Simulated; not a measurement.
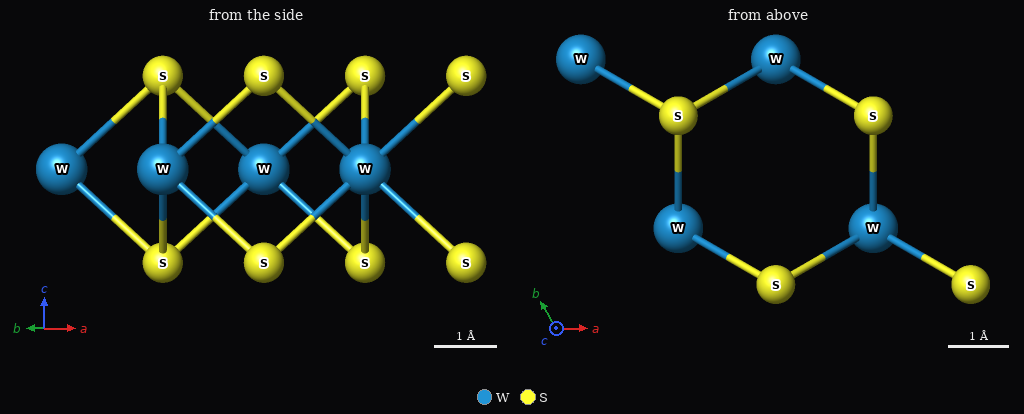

A ball-and-stick picture of a periodic sheet, seen from the side and from above. The surface normal points up in side views; the vacuum is left out. 2×2 cells are drawn in the plane, with atoms at the edges repeated.

The cell holds 1 W, 2 S.

> Which species face the vacuum on either side?

The top face ends in S, the bottom face in S. The two faces are alike.

> Give the thickness from the bottom atom to the top atom.

About 3.0 Å from the lowest to the highest atom.

> What is the order of the atomic planes, starting from the top?

Three planes: S / W / S.

> What bonds hold it together?

Around each W lie six S in a trigonal prismatic arrangement at about 2.4 Å. The S atoms are each bonded to three W in a trigonal pyramidal arrangement at about 2.4 Å. Not all metal-metal contacts are counted. The bonds build WS2 layers parallel to the surface.

The initial geometry was a structure listed in the Materials Project. The cell was then strained or its atoms displaced on purpose. An electronic-structure calculation with the program was run on it.

Cost: the run behind this (3 atoms in its input, 2 SCF iterations) took 12 s (wall time) on one thread of Intel Xeon Platinum 8488C (Sapphire Rapids), with a peak memory of 0.46 GiB. The host was shared, and the program was a development build.
